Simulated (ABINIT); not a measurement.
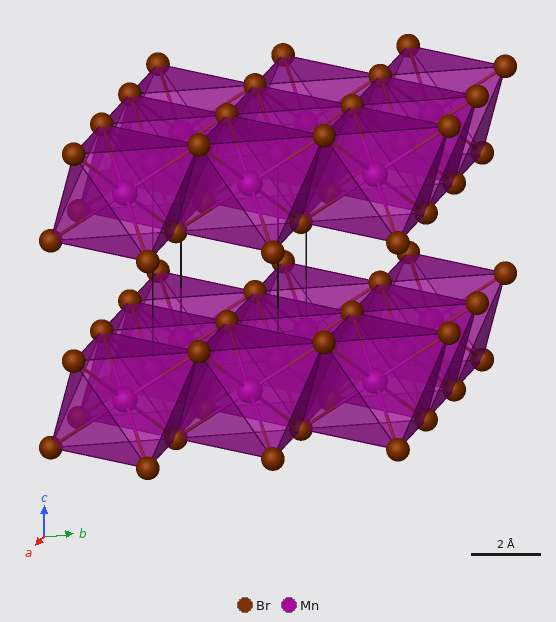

Figure 1. The structure (polyhedral view of the cell of the calculation, repeated 2 × 2 × 1, seen slightly off an axis; polyhedra are completed across the faces of the cell). An atom can appear more than once, as a periodic image.

Phonon calculation, with input and output: MnBr2 (part 1 of 4)

System: MnBr2 (P-3m1, 3 atoms in the cell).
Method: Kohn-Sham DFT of a periodic cell, PBEsol, PseudoDojo NC SR PBEsol v0.4.1 standard, spin-polarised (ABINIT 10.8.3).

The structure derives from an entry of the Crystallography Open Database.

### The input
```
# Datasets
ndtset 2

# Pseudopotentials
pp_dirpath "./"
pseudos "Br.upf, Mn.upf"

# Structure
acell 3.82 3.82 6.19 Angstrom
rprim
     1.0000000000     0.0000000000     0.0000000000
    -0.5000000000     0.8660254038     0.0000000000
     0.0000000000     0.0000000000     1.0000000000
ntypat 2
znucl 35 25
natom 3
typat 1 1 2
xred
            2/3            1/3            3/4
            1/3            2/3            1/4
            0.0            0.0            0.0

# Plane-wave basis
ecut 48.0

# k points
ngkpt 6 6 4
nshiftk 1
shiftk 0.0 0.0 0.5

# Exchange and correlation
ixc -116133

# Bands and occupations
nband 24
occopt 3
tsmear 0.00183747

# Spin
nsppol 2
spinat
     0.0000000000     0.0000000000     0.0000000000
     0.0000000000     0.0000000000     0.0000000000
     0.0000000000     0.0000000000     4.0000000000

# SCF cycle
nstep 80

# Output
prteig 0
prtebands 0
prtwf 0
prtden 0
prtpot 0

# Dataset 1: ground state
kptopt1 1
tolvrs1 1.0e-15
prtwf1 1
tolwfr1 1.0e-14
nbdbuf1 4
nline1 6

# Dataset 2: response at q = 0 to atomic displacements
rfphon2 1
rfatpol2 1 3
rfdir2 1 1 1
getwfk2 1
kptopt2 2
nqpt2 1
qpt2 0.0 0.0 0.0
tolvrs2 1.0e-10
```

### File mrgddb.in
```
merged_DDB
MnBr2
2
runo_DS1_DDB
runo_DS2_DDB
```

### File anaddb.abi
```
ddb_filepath "merged_DDB"
output_file "anaddb.abo"
outdata_prefix "ana"
asr 1
chneut 0
dipdip 0
dieflag 0
enunit 0
eivec 1
nph1l 1
qph1l 0.0 0.0 0.0 1.0
```

Run on 4 threads of Arm Neoverse V1, 24 GiB of memory available, shared host.

Launched with:
```bash
mpirun --bind-to none -np 4 abinit run.abi > log 2>&1
mrgddb < mrgddb.in > mrgddb.log 2>&1
anaddb anaddb.abi > anaddb.log 2>&1
```

### The program's output
```
.Version 10.8.3 of ABINIT
 DATASET    1 : space group P-3 m 1 (#164); Bravais hP (primitive hexag.)
================================================================================
 Values of the parameters that define the memory need for DATASET  1.
     intxc =       0    ionmov =       0      iscf =       7    lmnmax =       6
     lnmax =       6     mgfft =      75  mpssoang =       3    mqgrid =    3649
     natom =       3  nloc_mem =       1    nspden =       2   nspinor =       1
    nsppol =       2      nsym =      12    n1xccc =    2501    ntypat =       2
    occopt =       3   xclevel =       2
       mpw =        8412          nfft =      172800          nkpt =          20
================================================================================
================================================================================

 DATASET    2 : space group P-3 m 1 (#164); Bravais hP (primitive hexag.)
================================================================================
 Values of the parameters that define the memory need for DATASET  2 (RF).
     intxc =       0      iscf =       7    lmnmax =       6     lnmax =       6
     mgfft =      75  mpssoang =       3    mqgrid =    3649     natom =       3
  nloc_mem =       1    nspden =       2   nspinor =       1    nsppol =       2
      nsym =      12    n1xccc =    2501    ntypat =       2    occopt =       3
   xclevel =       2
      nfft =      172800          nkpt =          72
================================================================================
================================================================================

--------------------------------------------------------------------------------
------------- Echo of variables that govern the present computation ------------
--------------------------------------------------------------------------------
 -outvars: echo values of preprocessed input variables --------
            acell      7.2187538010E+00  7.2187538010E+00  1.1697404719E+01 Bohr
              amu      7.99040000E+01  5.49380500E+01
             ecut      4.80000000E+01 Hartree
           getwfk1          0
           getwfk2          1
              ixc     -116133
           jdtset        1    2
                       outvar_i_n : Printing only first  50 k-points.
           kptopt1          1
           kptopt2          2
         kptrlatt        6    0    0      0    6    0      0    0    4
          kptrlen      4.33125228E+01
            natom           3
            nband1         24
            nband2         24
           nbdbuf1          4
           nbdbuf2          2
           ndtset           2
            ngfft          48      48      75
             nkpt1         20
             nkpt2         72
            nline1          6
            nline2          4
             nqpt1          0
             nqpt2          1
           nspden           2
           nsppol           2
            nstep          80
             nsym          12
           ntypat           2
                       prtocc : prtvol=0, do not print more k-points.
                       1.000000  1.000000  1.000000  1.000000  1.000000  1.000000
                       1.000000  1.000000  1.000000  1.000000  1.000000  1.000000
                       1.000000  1.000000  1.000000  0.000000  0.000000  0.000000
                       0.000000  0.000000  0.000000  0.000000  0.000000  0.000000
                       1.000000  1.000000  1.000000  1.000000  1.000000  1.000000
                       1.000000  1.000000  1.000000  1.000000  1.000000  1.000000
                       1.000000  1.000000  1.000000  0.000000  0.000000  0.000000
                       0.000000  0.000000  0.000000  0.000000  0.000000  0.000000
                       1.000000  1.000000  1.000000  1.000000  1.000000  1.000000
                       1.000000  1.000000  1.000000  1.000000  1.000000  1.000000
                       1.000000  1.000000  1.000000  0.000000  0.000000  0.000000
                       0.000000  0.000000  0.000000  0.000000  0.000000  0.000000
                       1.000000  1.000000  1.000000  1.000000  1.000000  1.000000
                       1.000000  1.000000  1.000000  1.000000  1.000000  1.000000
                       1.000000  1.000000  1.000000  0.000000  0.000000  0.000000
                       0.000000  0.000000  0.000000  0.000000  0.000000  0.000000
                       1.000000  1.000000  1.000000  1.000000  1.000000  1.000000
                       1.000000  1.000000  1.000000  1.000000  1.000000  1.000000
                       1.000000  1.000000  1.000000  0.000000  0.000000  0.000000
                       0.000000  0.000000  0.000000  0.000000  0.000000  0.000000
                       1.000000  1.000000  1.000000  1.000000  1.000000  1.000000
                       1.000000  1.000000  1.000000  1.000000  1.000000  1.000000
                       1.000000  1.000000  1.000000  0.000000  0.000000  0.000000
                       0.000000  0.000000  0.000000  0.000000  0.000000  0.000000
                       1.000000  1.000000  1.000000  1.000000  1.000000  1.000000
                       1.000000  1.000000  1.000000  1.000000  1.000000  1.000000
                       1.000000  1.000000  1.000000  0.000000  0.000000  0.000000
                       0.000000  0.000000  0.000000  0.000000  0.000000  0.000000
                       1.000000  1.000000  1.000000  1.000000  1.000000  1.000000
                       1.000000  1.000000  1.000000  1.000000  1.000000  1.000000
                       1.000000  1.000000  1.000000  0.000000  0.000000  0.000000
                       0.000000  0.000000  0.000000  0.000000  0.000000  0.000000
                       1.000000  1.000000  1.000000  1.000000  1.000000  1.000000
                       1.000000  1.000000  1.000000  1.000000  1.000000  1.000000
                       1.000000  1.000000  1.000000  0.000000  0.000000  0.000000
                       0.000000  0.000000  0.000000  0.000000  0.000000  0.000000
                       1.000000  1.000000  1.000000  1.000000  1.000000  1.000000
                       1.000000  1.000000  1.000000  1.000000  1.000000  1.000000
                       1.000000  1.000000  1.000000  0.000000  0.000000  0.000000
                       0.000000  0.000000  0.000000  0.000000  0.000000  0.000000
                       1.000000  1.000000  1.000000  1.000000  1.000000  1.000000
                       1.000000  1.000000  1.000000  1.000000  1.000000  1.000000
                       1.000000  1.000000  1.000000  0.000000  0.000000  0.000000
                       0.000000  0.000000  0.000000  0.000000  0.000000  0.000000
                       1.000000  1.000000  1.000000  1.000000  1.000000  1.000000
                       1.000000  1.000000  1.000000  1.000000  1.000000  1.000000
                       1.000000  1.000000  1.000000  0.000000  0.000000  0.000000
                       0.000000  0.000000  0.000000  0.000000  0.000000  0.000000
                       1.000000  1.000000  1.000000  1.000000  1.000000  1.000000
                       1.000000  1.000000  1.000000  1.000000  1.000000  1.000000
                       1.000000  1.000000  1.000000  0.000000  0.000000  0.000000
                       0.000000  0.000000  0.000000  0.000000  0.000000  0.000000
                       1.000000  1.000000  1.000000  1.000000  1.000000  1.000000
                       1.000000  1.000000  1.000000  1.000000  1.000000  1.000000
                       1.000000  1.000000  1.000000  0.000000  0.000000  0.000000
                       0.000000  0.000000  0.000000  0.000000  0.000000  0.000000
                       1.000000  1.000000  1.000000  1.000000  1.000000  1.000000
                       1.000000  1.000000  1.000000  1.000000  1.000000  1.000000
                       1.000000  1.000000  1.000000  0.000000  0.000000  0.000000
                       0.000000  0.000000  0.000000  0.000000  0.000000  0.000000
                       1.000000  1.000000  1.000000  1.000000  1.000000  1.000000
                       1.000000  1.000000  1.000000  1.000000  1.000000  1.000000
                       1.000000  1.000000  1.000000  0.000000  0.000000  0.000000
                       0.000000  0.000000  0.000000  0.000000  0.000000  0.000000
                       1.000000  1.000000  1.000000  1.000000  1.000000  1.000000
                       1.000000  1.000000  1.000000  1.000000  1.000000  1.000000
                       1.000000  1.000000  1.000000  0.000000  0.000000  0.000000
                       0.000000  0.000000  0.000000  0.000000  0.000000  0.000000
                       1.000000  1.000000  1.000000  1.000000  1.000000  1.000000
                       1.000000  1.000000  1.000000  1.000000  1.000000  1.000000
                       1.000000  1.000000  1.000000  0.000000  0.000000  0.000000
                       0.000000  0.000000  0.000000  0.000000  0.000000  0.000000
                       1.000000  1.000000  1.000000  1.000000  1.000000  1.000000
                       1.000000  1.000000  1.000000  1.000000  1.000000  1.000000
                       1.000000  1.000000  1.000000  0.000000  0.000000  0.000000
                       0.000000  0.000000  0.000000  0.000000  0.000000  0.000000
                       1.000000  1.000000  1.000000  1.000000  1.000000  1.000000
                       1.000000  1.000000  1.000000  1.000000  1.000000  1.000000
                       1.000000  1.000000  1.000000  0.000000  0.000000  0.000000
                       0.000000  0.000000  0.000000  0.000000  0.000000  0.000000
                       1.000000  1.000000  1.000000  1.000000  1.000000  1.000000
                       1.000000  1.000000  1.000000  1.000000  1.000000  1.000000
                       1.000000  1.000000  1.000000  0.000000  0.000000  0.000000
                       0.000000  0.000000  0.000000  0.000000  0.000000  0.000000
                       1.000000  1.000000  1.000000  1.000000  1.000000  1.000000
                       1.000000  1.000000  1.000000  1.000000  1.000000  1.000000
                       1.000000  1.000000  1.000000  0.000000  0.000000  0.000000
                       0.000000  0.000000  0.000000  0.000000  0.000000  0.000000
                       1.000000  1.000000  1.000000  1.000000  1.000000  1.000000
                       1.000000  1.000000  1.000000  1.000000  1.000000  1.000000
                       1.000000  1.000000  0.000000  0.000000  0.000000  0.000000
                       0.000000  0.000000  0.000000  0.000000  0.000000  0.000000
                       1.000000  1.000000  1.000000  1.000000  1.000000  1.000000
                       1.000000  1.000000  1.000000  1.000000  1.000000  1.000000
                       1.000000  1.000000  0.000000  0.000000  0.000000  0.000000
                       0.000000  0.000000  0.000000  0.000000  0.000000  0.000000
                       1.000000  1.000000  1.000000  1.000000  1.000000  1.000000
                       1.000000  1.000000  1.000000  1.000000  1.000000  1.000000
                       1.000000  1.000000  0.000000  0.000000  0.000000  0.000000
                       0.000000  0.000000  0.000000  0.000000  0.000000  0.000000
                       1.000000  1.000000  1.000000  1.000000  1.000000  1.000000
                       1.000000  1.000000  1.000000  1.000000  1.000000  1.000000
                       1.000000  1.000000  0.000000  0.000000  0.000000  0.000000
                       0.000000  0.000000  0.000000  0.000000  0.000000  0.000000
                       1.000000  1.000000  1.000000  1.000000  1.000000  1.000000
                       1.000000  1.000000  1.000000  1.000000  1.000000  1.000000
                       1.000000  1.000000  0.000000  0.000000  0.000000  0.000000
                       0.000000  0.000000  0.000000  0.000000  0.000000  0.000000
                       1.000000  1.000000  1.000000  1.000000  1.000000  1.000000
                       1.000000  1.000000  1.000000  1.000000  1.000000  1.000000
                       1.000000  1.000000  0.000000  0.000000  0.000000  0.000000
                       0.000000  0.000000  0.000000  0.000000  0.000000  0.000000
                       1.000000  1.000000  1.000000  1.000000  1.000000  1.000000
                       1.000000  1.000000  1.000000  1.000000  1.000000  1.000000
                       1.000000  1.000000  0.000000  0.000000  0.000000  0.000000
                       0.000000  0.000000  0.000000  0.000000  0.000000  0.000000
                       1.000000  1.000000  1.000000  1.000000  1.000000  1.000000
                       1.000000  1.000000  1.000000  1.000000  1.000000  1.000000
                       1.000000  1.000000  0.000000  0.000000  0.000000  0.000000
                       0.000000  0.000000  0.000000  0.000000  0.000000  0.000000
                       1.000000  1.000000  1.000000  1.000000  1.000000  1.000000
                       1.000000  1.000000  1.000000  1.000000  1.000000  1.000000
                       1.000000  1.000000  0.000000  0.000000  0.000000  0.000000
                       0.000000  0.000000  0.000000  0.000000  0.000000  0.000000
                       1.000000  1.000000  1.000000  1.000000  1.000000  1.000000
                       1.000000  1.000000  1.000000  1.000000  1.000000  1.000000
                       1.000000  1.000000  0.000000  0.000000  0.000000  0.000000
                       0.000000  0.000000  0.000000  0.000000  0.000000  0.000000
                       1.000000  1.000000  1.000000  1.000000  1.000000  1.000000
                       1.000000  1.000000  1.000000  1.000000  1.000000  1.000000
                       1.000000  1.000000  0.000000  0.000000  0.000000  0.000000
                       0.000000  0.000000  0.000000  0.000000  0.000000  0.000000
                       1.000000  1.000000  1.000000  1.000000  1.000000  1.000000
                       1.000000  1.000000  1.000000  1.000000  1.000000  1.000000
                       1.000000  1.000000  0.000000  0.000000  0.000000  0.000000
                       0.000000  0.000000  0.000000  0.000000  0.000000  0.000000
                       1.000000  1.000000  1.000000  1.000000  1.000000  1.000000
                       1.000000  1.000000  1.000000  1.000000  1.000000  1.000000
                       1.000000  1.000000  0.000000  0.000000  0.000000  0.000000
                       0.000000  0.000000  0.000000  0.000000  0.000000  0.000000
                       1.000000  1.000000  1.000000  1.000000  1.000000  1.000000
                       1.000000  1.000000  1.000000  1.000000  1.000000  1.000000
                       1.000000  1.000000  0.000000  0.000000  0.000000  0.000000
                       0.000000  0.000000  0.000000  0.000000  0.000000  0.000000
                       1.000000  1.000000  1.000000  1.000000  1.000000  1.000000
                       1.000000  1.000000  1.000000  1.000000  1.000000  1.000000
                       1.000000  1.000000  0.000000  0.000000  0.000000  0.000000
                       0.000000  0.000000  0.000000  0.000000  0.000000  0.000000
                       1.000000  1.000000  1.000000  1.000000  1.000000  1.000000
                       1.000000  1.000000  1.000000  1.000000  1.000000  1.000000
                       1.000000  1.000000  0.000000  0.000000  0.000000  0.000000
                       0.000000  0.000000  0.000000  0.000000  0.000000  0.000000
                       1.000000  1.000000  1.000000  1.000000  1.000000  1.000000
                       1.000000  1.000000  1.000000  1.000000  1.000000  1.000000
                       1.000000  1.000000  0.000000  0.000000  0.000000  0.000000
                       0.000000  0.000000  0.000000  0.000000  0.000000  0.000000
                       1.000000  1.000000  1.000000  1.000000  1.000000  1.000000
                       1.000000  1.000000  1.000000  1.000000  1.000000  1.000000
                       1.000000  1.000000  0.000000  0.000000  0.000000  0.000000
                       0.000000  0.000000  0.000000  0.000000  0.000000  0.000000
                       1.000000  1.000000  1.000000  1.000000  1.000000  1.000000
                       1.000000  1.000000  1.000000  1.000000  1.000000  1.000000
                       1.000000  1.000000  0.000000  0.000000  0.000000  0.000000
                       0.000000  0.000000  0.000000  0.000000  0.000000  0.000000
                       1.000000  1.000000  1.000000  1.000000  1.000000  1.000000
                       1.000000  1.000000  1.000000  1.000000  1.000000  1.000000
                       1.000000  1.000000  0.000000  0.000000  0.000000  0.000000
                       0.000000  0.000000  0.000000  0.000000  0.000000  0.000000
                       1.000000  1.000000  1.000000  1.000000  1.000000  1.000000
                       1.000000  1.000000  1.000000  1.000000  1.000000  1.000000
                       1.000000  1.000000  0.000000  0.000000  0.000000  0.000000
                       0.000000  0.000000  0.000000  0.000000  0.000000  0.000000
```

The PBEsol phonon run behind this took 20 min on 4 MPI ranks of Arm Neoverse V1. The machine was shared with other jobs, which can slow a run.
